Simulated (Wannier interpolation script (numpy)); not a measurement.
# How Re turns charge current into spin current

Re (space group Fm3̄m, No. 225); a = 3.950 Å. Bands with spin–orbit coupling from PBEsol in the unnamed code were turned into Wannier functions on 5 × 5 × 5 k-points and interpolated to 110 × 110 × 110 for the sum, with Fermi occupations at 100 K. Here σ^z_xy means spin along z carried along x by a field along y, in units of (ħ/e) S/cm; papers that use ħ/2e print twice the number. In this cubic crystal one number holds for every such set of perpendicular axes, up to the sign.

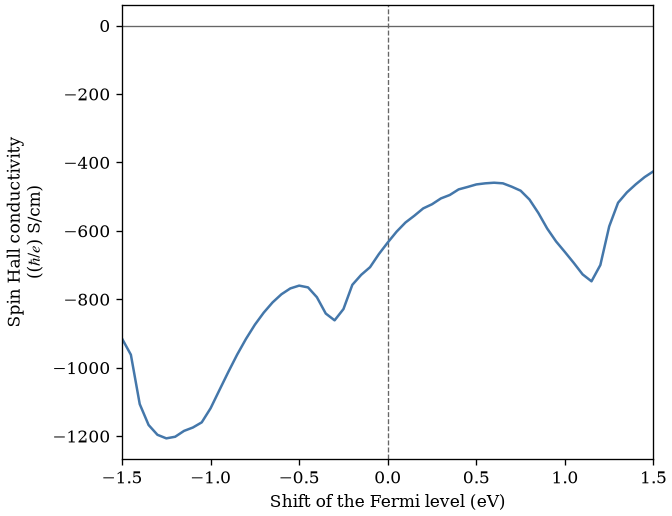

## Read from the plot

1. What spin Hall conductivity does the plot give for the neutral crystal?
2. Does the sign change within the plot, and where?
3. Would a small change of filling matter?

## Answers

1. −634 (ħ/e) S/cm.
2. No.
3. Somewhat: within ±0.1 eV the value runs from −706 to −576 (ħ/e) S/cm.

Other potentials or Wannier functions can move such values by a tenth or more. Small kinks in the curve can come from the finite mesh. The shift moves the filling alone; the bands stay those of the pure crystal. Impurity scattering (skew scattering, side jump) isn't included. Re normally takes another structure (P6₃/mmc).

The underlying crystal structure is not the ambient form of Re, or its cell was measured under non-ambient conditions.

Values given without a source come from calculations.

The run (Wannier interpolation script, sums over meshes up to 110×110×110, PBEsol, spin-orbit, Re, 1 atom, k-mesh 5×5×5, cutoff 420 eV) took 31 s on 2 threads of Arm Neoverse V1, shared host. The earlier runs whose files it reads are not counted.
